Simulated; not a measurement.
# CrAgO2: parallel and opposed starts, part 2 of 2

Wanted: the moments of CrAgO2 and the energy of each order that was tried.

Plane-wave spin-polarised DFT; first run at PBEsol with U = 3.5 eV on Cr d; each input names its own settings.

So far, largest site moment (μB): step 2 (start 1: ferro +) 2.49; step 3 (start 2: antiferro q=(0,0,1/2) +−) 2.46.

## Step 4: Run 3 (antiferro q=(1/2,1/2,1/2) +−)

Level of this step: PBEsol with U = 3.5 eV on Cr d; plane-wave spin-polarised DFT, collinear, PAW, self-consistent single point; PAW set soft_1.

The density is converged from the given moments; the state reached depends on that start.

To compare like with like, the orbital state of the lowest run so far is carried over.

This order needs a doubled cell of 8 atoms.

This run holds the same structure in another cell (a 6.406 → 12.812 Å, b 6.406 → 12.460 Å, c 12.812 → 12.460 Å, α 26.9 → 13.8°, β 26.9 → 13.5°, γ 26.9 → 13.5°).

input.yaml

```yaml
crystal:
  lattice:
    - [2.985, 1.7233905536, 12.34]
    - [0.0, 1.7233905536, 12.34]
    - [1.4925, -0.8616952767, 12.34]
  atoms:
    - { symbol: Cr, position: [0.75, 0.5, 0.5], spin: 3.0 }
    - { symbol: Cr, position: [0.25, 0.5, 0.5], spin: -3.0 }
    - { symbol: Ag, position: [0.0, 0.0, 0.0] }
    - { symbol: Ag, position: [0.5, 0.0, 0.0] }
    - { symbol: O, position: [0.94405, 0.1119, 0.1119] }
    - { symbol: O, position: [0.44405, 0.1119, 0.1119] }
    - { symbol: O, position: [0.55595, 0.8881, 0.8881] }
    - { symbol: O, position: [0.05595, 0.8881, 0.8881] }
magnetization:
  spin_polarized: true
kpoints:
  mp_grid: { grid: [5, 10, 10] }
hamiltonian:
  xc: pbesol
  hubbard:
    occupation_matrices:
      a0_more:
        matrix:
          - [0.9852, 0.0, 0.0, 0.0, 0.0]
          - [0.0, 0.5881, 0.0, 0.0, -0.3046]
          - [0.0, 0.0, 0.5881, -0.3046, 0.0]
          - [0.0, 0.0, -0.3046, 0.7532, 0.0]
          - [0.0, -0.3046, 0.0, 0.0, 0.7532]
      a0_less:
        matrix:
          - [0.0699, 0.0, 0.0, 0.0, 0.0]
          - [0.0, 0.1739, 0.0, 0.0, 0.075]
          - [0.0, 0.0, 0.1739, 0.075, 0.0]
          - [0.0, 0.0, 0.075, 0.1479, 0.0]
          - [0.0, 0.075, 0.0, 0.0, 0.1479]
    sites:
      - { site: 0, l: d, u_eff: 3.5, starting_ns: [{ spin: up, occupation_matrix: a0_more }, { spin: down, occupation_matrix: a0_less }] }
      - { site: 1, l: d, u_eff: 3.5, starting_ns: [{ spin: up, occupation_matrix: a0_less }, { spin: down, occupation_matrix: a0_more }] }
    projectors: ortho-atomic
  pseudopotentials: { kind: paw, paw: { folder: soft_1 }, xc_functional: pbe }
scf:
  occupations: { method: fermi_dirac, width: 0.05 }
  lower_state_search: "off"
checkpoint:
  write: ground.run
  compress: false
  write_wavefunctions: false
  write_every: 100000
```

The run is started by

```
$ dft run input.yaml --threads 4 --pin off --max-ram 8192MiB --backend cpu --events-out ev --progress --plain --runs-dir out
```

Numbers of over 12 decimals in the logs are rounded to 6 here.

The program printed:

```text
[...]
Crystal: 8 atoms, lattice volume = 95.221 Å³
Basis set: ecut = 420 eV, 1799 PW (Γ), FFT grids on a1−a3, a2−a3, a3
Bands: 58, of which v1, the nominal top of the filled ones, is band 45 counted from 1 (44 counted from 0)
Symmetry: 12 space group operations
[...]
k-points: 58 of 500
[...]
Starting moments: Σ|m| = 6 μB on 2 of 8 sites
[...]
Free energy (F): -23982.825219 eV
[...]
Internal energy: -23982.825219 eV  (E = F + TS)
E sigma→0 (E₀):  -23982.825219 eV
Fermi energy:    12.880520 eV
[...]
--- Specified on-site occupations, and those of the state reported ---
  electrons in the specified blocks: 8.7626 specified, 8.7622 found
[...]
Occupation matrices written to <dir>
[key lines of the parts left out:]
SCF converged after 14 iterations
Magnetization: 0.0000 μB (45.0000 up, 45.0000 down)
```

It took 8.8 s on 4 threads of Arm Neoverse V1, shared host; peak memory 0.77 GiB.

Site moment by atom:

| atom | site moment (μB) |
| --- | --- |
| Cr1 | 2.49 |
| Cr2 | -2.49 |
| Ag3 | 0.00 |
| Ag4 | 0.00 |
| O5 | 0.05 |
| O6 | -0.05 |
| O7 | 0.05 |
| O8 | -0.05 |

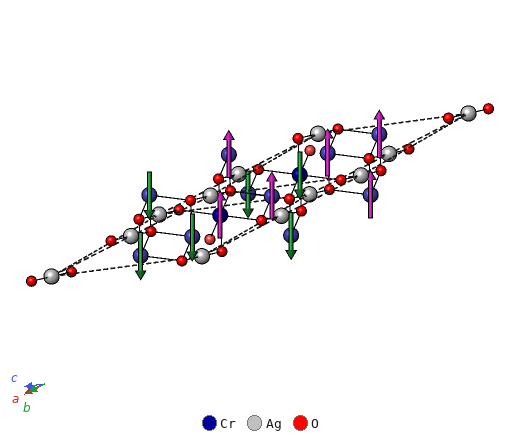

Site moment as arrows, the longest 2.49 μB. Up and down stand for the sign. Arrows give size and sign along the axis of quantisation, drawn up and down the page. The two directions have two colours. Some periodic images of atoms are drawn too.

The run ends antiferromagnetic, with moments up to 2.49 μB, 0.851 meV an atom below the first run in free energy.

## Step 5: Order 4, typed as antiferro q=(0,1/2,1/2) +−

To compare like with like, the orbital state of the lowest run so far is carried over.

This order needs a doubled cell of 8 atoms.

This run holds the same structure in another cell (a 12.812 → 6.406 Å, b 12.460 → 12.812 Å, α 13.8 → 13.5°, β 13.5 → 23.6°, γ 13.5 → 26.9°).

input.yaml

```yaml
crystal:
  lattice:
    - [1.4925, 0.8616952768, 6.17]
    - [-2.985, 1.7233905536, 12.34]
    - [-1.4925, -0.8616952767, 12.34]
  atoms:
    - { symbol: Cr, position: [0.5, 0.0, 0.5], spin: 3.0 }
    - { symbol: Cr, position: [0.5, 0.5, 0.5], spin: -3.0 }
    - { symbol: Ag, position: [0.0, 0.0, 0.0] }
    - { symbol: Ag, position: [0.0, 0.5, 0.0] }
    - { symbol: O, position: [0.1119, 0.0, 0.1119] }
    - { symbol: O, position: [0.1119, 0.5, 0.1119] }
    - { symbol: O, position: [0.8881, 0.0, 0.8881] }
    - { symbol: O, position: [0.8881, 0.5, 0.8881] }
magnetization:
  spin_polarized: true
kpoints:
  mp_grid: { grid: [10, 5, 10] }
hamiltonian:
  xc: pbesol
  hubbard:
    occupation_matrices:
      a0_more:
        matrix:
          - [0.9844, 0.0, 0.0, 0.0, 0.0]
          - [0.0, 0.5877, 0.0, 0.0, -0.3046]
          - [0.0, 0.0, 0.5877, -0.3046, 0.0]
          - [0.0, 0.0, -0.3046, 0.7533, 0.0]
          - [0.0, -0.3046, 0.0, 0.0, 0.7533]
      a0_less:
        matrix:
          - [0.0705, 0.0, 0.0, 0.0, 0.0]
          - [0.0, 0.1739, 0.0, 0.0, 0.075]
          - [0.0, 0.0, 0.1739, 0.075, 0.0]
          - [0.0, 0.0, 0.075, 0.1482, 0.0]
          - [0.0, 0.075, 0.0, 0.0, 0.1482]
    sites:
      - { site: 0, l: d, u_eff: 3.5, starting_ns: [{ spin: up, occupation_matrix: a0_more }, { spin: down, occupation_matrix: a0_less }] }
      - { site: 1, l: d, u_eff: 3.5, starting_ns: [{ spin: up, occupation_matrix: a0_less }, { spin: down, occupation_matrix: a0_more }] }
    projectors: ortho-atomic
  pseudopotentials: { kind: paw, paw: { folder: soft_1 }, xc_functional: pbe }
scf:
  occupations: { method: fermi_dirac, width: 0.05 }
  lower_state_search: "off"
checkpoint:
  write: ground.run
  compress: false
  write_wavefunctions: false
  write_every: 100000
```

The program printed:

```text
[...]
Crystal: 8 atoms, lattice volume = 95.221 Å³
Basis set: ecut = 420 eV, 1859 PW (Γ), FFT grids on a1, a2−a3, −2a1+a3
Bands: 58, of which v1, the nominal top of the filled ones, is band 45 counted from 1 (44 counted from 0)
Symmetry: 4 space group operations
[...]
k-points: 156 of 500
[...]
Starting moments: Σ|m| = 6 μB on 2 of 8 sites
[...]
Free energy (F): -23982.808805 eV
[...]
Internal energy: -23982.808805 eV  (E = F + TS)
E sigma→0 (E₀):  -23982.808805 eV
Fermi energy:    12.896783 eV
[...]
--- Specified on-site occupations, and those of the state reported ---
  electrons in the specified blocks: 8.7622 specified, 8.7598 found
[...]
Occupation matrices written to <dir>
[key lines of the parts left out:]
SCF converged after 14 iterations
Magnetization: 0.0000 μB (45.0000 up, 45.0000 down)
```

Elapsed: 23 s, on 4 threads; peak memory 1.4 GiB.

The run ends antiferromagnetic, with moments up to 2.46 μB, 1.20 meV an atom above the first run in free energy.

## Step 6: Run 5 (ferro +)

An open shell under U can end in several orbital states, so this order is run again from the occupation matrices of the lowest run so far.

input.yaml

```yaml
crystal:
  lattice:
    - [1.4925, 0.8616952768, 6.17]
    - [-1.4925, 0.8616952768, 6.17]
    - [0.0, -1.7233905535, 6.17]
  atoms:
    - { symbol: Cr, position: [0.5, 0.5, 0.5], spin: 3.0 }
    - { symbol: Ag, position: [0.0, 0.0, 0.0] }
    - { symbol: O, position: [0.1119, 0.1119, 0.1119] }
    - { symbol: O, position: [0.8881, 0.8881, 0.8881] }
magnetization:
  spin_polarized: true
kpoints:
  mp_grid: { grid: [10, 10, 10] }
hamiltonian:
  xc: pbesol
  hubbard:
    occupation_matrices:
      a0_more:
        matrix:
          - [0.9844, 0.0, 0.0, 0.0, 0.0]
          - [0.0, 0.5877, 0.0, 0.0, -0.3046]
          - [0.0, 0.0, 0.5877, -0.3046, 0.0]
          - [0.0, 0.0, -0.3046, 0.7533, 0.0]
          - [0.0, -0.3046, 0.0, 0.0, 0.7533]
      a0_less:
        matrix:
          - [0.0705, 0.0, 0.0, 0.0, 0.0]
          - [0.0, 0.1739, 0.0, 0.0, 0.075]
          - [0.0, 0.0, 0.1739, 0.075, 0.0]
          - [0.0, 0.0, 0.075, 0.1482, 0.0]
          - [0.0, 0.075, 0.0, 0.0, 0.1482]
    sites:
      - { site: 0, l: d, u_eff: 3.5, starting_ns: [{ spin: up, occupation_matrix: a0_more }, { spin: down, occupation_matrix: a0_less }] }
    projectors: ortho-atomic
  pseudopotentials: { kind: paw, paw: { folder: soft_1 }, xc_functional: pbe }
scf:
  occupations: { method: fermi_dirac, width: 0.05 }
  lower_state_search: "off"
checkpoint:
  write: ground.run
  compress: false
  write_wavefunctions: false
  write_every: 100000
```

The program printed:

```text
[...]
Crystal: 4 atoms, lattice volume = 47.611 Å³
Basis set: ecut = 420 eV, 915 PW (Γ), FFT grids on a1−a3, a2−a3, a3
Bands: 29, of which v1, the nominal top of the filled ones, is band 23 counted from 1 (22 counted from 0)
Symmetry: 12 space group operations
[...]
k-points: 116 of 1000
[...]
Starting moments: Σ|m| = 3 μB on 1 of 4 sites
[...]
Free energy (F): -11991.409205 eV
[...]
Internal energy: -11991.409205 eV  (E = F + TS)
E sigma→0 (E₀):  -11991.409205 eV
Fermi energy:    12.866113 eV
[...]
--- Specified on-site occupations, and those of the state reported ---
  electrons in the specified blocks: 4.3811 specified, 4.3812 found
[...]
Occupation matrices written to <dir>
[key lines of the parts left out:]
SCF converged after 19 iterations
Magnetization: 3.0000 μB (24.0000 up, 21.0000 down)
```

Run time: 8.6 s. Hardware: 4 threads; peak memory 0.52 GiB; 32 s of CPU time.

The run ends ferromagnetic, with moments up to 2.49 μB.

It ends on the same state as the earlier run of this order.

## Step 7: Start 6: antiferro q=(0,0,1/2) +−

An open shell under U can end in several orbital states, so this order is run again from the occupation matrices of the lowest run so far.

input.yaml, as its differences from that of step 6:

```diff
@@ -4,8 +4,12 @@
     - [-1.4925, 0.8616952768, 6.17]
-    - [0.0, -1.7233905535, 6.17]
+    - [0.0, -3.446781107, 12.34]
   atoms:
-    - { symbol: Cr, position: [0.5, 0.5, 0.5], spin: 3.0 }
+    - { symbol: Cr, position: [0.5, 0.5, 0.25], spin: 3.0 }
+    - { symbol: Cr, position: [0.5, 0.5, 0.75], spin: -3.0 }
     - { symbol: Ag, position: [0.0, 0.0, 0.0] }
-    - { symbol: O, position: [0.1119, 0.1119, 0.1119] }
-    - { symbol: O, position: [0.8881, 0.8881, 0.8881] }
+    - { symbol: Ag, position: [0.0, 0.0, 0.5] }
+    - { symbol: O, position: [0.1119, 0.1119, 0.05595] }
+    - { symbol: O, position: [0.1119, 0.1119, 0.55595] }
+    - { symbol: O, position: [0.8881, 0.8881, 0.44405] }
+    - { symbol: O, position: [0.8881, 0.8881, 0.94405] }
 magnetization:
@@ -13,3 +17,3 @@
 kpoints:
-  mp_grid: { grid: [10, 10, 10] }
+  mp_grid: { grid: [10, 10, 5] }
 hamiltonian:
@@ -34,2 +38,3 @@
       - { site: 0, l: d, u_eff: 3.5, starting_ns: [{ spin: up, occupation_matrix: a0_more }, { spin: down, occupation_matrix: a0_less }] }
+      - { site: 1, l: d, u_eff: 3.5, starting_ns: [{ spin: up, occupation_matrix: a0_less }, { spin: down, occupation_matrix: a0_more }] }
     projectors: ortho-atomic
```

The program printed:

```text
[...]
Crystal: 8 atoms, lattice volume = 95.221 Å³
Basis set: ecut = 420 eV, 1851 PW (Γ), FFT grids on a1−a2, a2, −a1−a2+a3
Bands: 58, of which v1, the nominal top of the filled ones, is band 45 counted from 1 (44 counted from 0)
Symmetry: 4 space group operations
[...]
k-points: 141 of 500
[...]
Starting moments: Σ|m| = 6 μB on 2 of 8 sites
[...]
Free energy (F): -23982.808387 eV
[...]
Internal energy: -23982.808387 eV  (E = F + TS)
E sigma→0 (E₀):  -23982.808387 eV
Fermi energy:    12.883046 eV
[...]
--- Specified on-site occupations, and those of the state reported ---
  electrons in the specified blocks: 8.7622 specified, 8.7597 found
[...]
Occupation matrices written to <dir>
[key lines of the parts left out:]
SCF converged after 14 iterations
Magnetization: 0.0000 μB (45.0000 up, 45.0000 down)
```

Wall time 21 s (4 threads); peak memory 1.3 GiB; 81 s of CPU time.

The run ends antiferromagnetic, with moments up to 2.46 μB, 1.25 meV an atom above the first run in free energy.

It ends on the same state as the earlier run of this order.

## Step 8: Ranking

Lowest of the starts tried; no proof of the ground state. Ranking, by row:

| typed order | final state | order kept | energy over the lowest (meV an atom) | energy (meV a magnetic atom) | largest moment (μB) | net moment (μB a cell) | atoms |
| --- | --- | --- | --- | --- | --- | --- | --- |
| antiferro q=(1/2,1/2,1/2) +- | antiferromagnetic | yes | 0 | 0 | 2.489 | 0 | 8 |
| ferro + | ferromagnetic | yes | 0.851 | 3.405 | 2.491 | 3 | 4 |
| antiferro q=(0,1/2,1/2) +- | antiferromagnetic | yes | 2.052 | 8.207 | 2.458 | 0 | 8 |
| antiferro q=(0,0,1/2) +- | antiferromagnetic | yes | 2.104 | 8.416 | 2.459 | 0 | 8 |

## Step 9: Against a Heisenberg model

Couplings from a run on the lowest state (constrained moments), the nearest shells, then any above a tenth of the largest J:

| pair | distance (Å) | mean J (meV) | range within the shell (meV) |
| --- | --- | --- | --- |
| Cr–Cr | 2.98 | 0.931 | 0 |
| Cr–Cr | 5.17 | 0.103 | 0 |
| Cr–Cr | 5.97 | -0.162 | 0 |
| Cr–Cr | 6.41 | -0.132 | 0 |
| Cr–Cr | 7.07 | -0.0547 | 0 |
| Cr–Cr | 7.67 | -0.0483 | 0 |
| Cr–Cr | 7.90 | -0.00275 | 0 |
| Cr–Cr | 8.76 | 0.00839 | 0 |

With E = −Σ J e·e over ordered pairs, summed pair by pair out to 11.41 Å, the orders cost (meV a magnetic atom):

| typed order | self-consistent | from the couplings |
| --- | --- | --- |
| antiferro q=(1/2,1/2,1/2) +- | 0.0 | 0.0 |
| ferro + | 3.4 | 3.3 |
| antiferro q=(0,1/2,1/2) +- | 8.2 | 9.8 |
| antiferro q=(0,0,1/2) +- | 8.4 | 10.1 |

## Step 10: Summary of results

```yaml
lowest_state_found: antiferromagnetic (typed antiferro q=(1/2,1/2,1/2) +−)
largest_site_moment_in_that_state: 2.49 μB
net_moment_a_cell_in_that_state: 0 μB
next_state: ferromagnetic, 3.40 meV a magnetic atom higher
```

In words: Of the runs that finished, the antiferromagnetic state from the start «antiferro q=(1/2,1/2,1/2) +−» lies lowest, with moments up to 2.49 μB, 3.4 meV a magnetic atom below the next, a ferromagnetic state. The moments on Cr change by no more than 2 % between the orders, so they keep their size. The couplings rank the orders as the self-consistent runs do; the largest miss is 1.67 meV, on an order at 8.42 meV.

Caveats: Only 4 distinct end states were reached, which is no proof of the ground state: further patterns and wavevectors are not in the ranking. The cell is a database entry; whether it is the phase that this substance takes at low temperature was not checked, so the results belong to this structure alone. The program's own search for lower states was off in the run that this rests on.

[Logs and program files are shortened in this print: banners, set-up blocks, solver, clock and traceback lines can be left out without a mark of their own.]

[Logs are printed without paths, hosts, clocks, repeated set-up lines and the standing remarks that a program may print on its own settings, such as how far it seeks lower states.]

[Hosts, paths, dates, database ids (printed as entryN), source tags and the programs' standing remarks are cut or masked in the printed files.]

[Where a cell is said to come from a database of computed structures, the database is the Materials Project.]
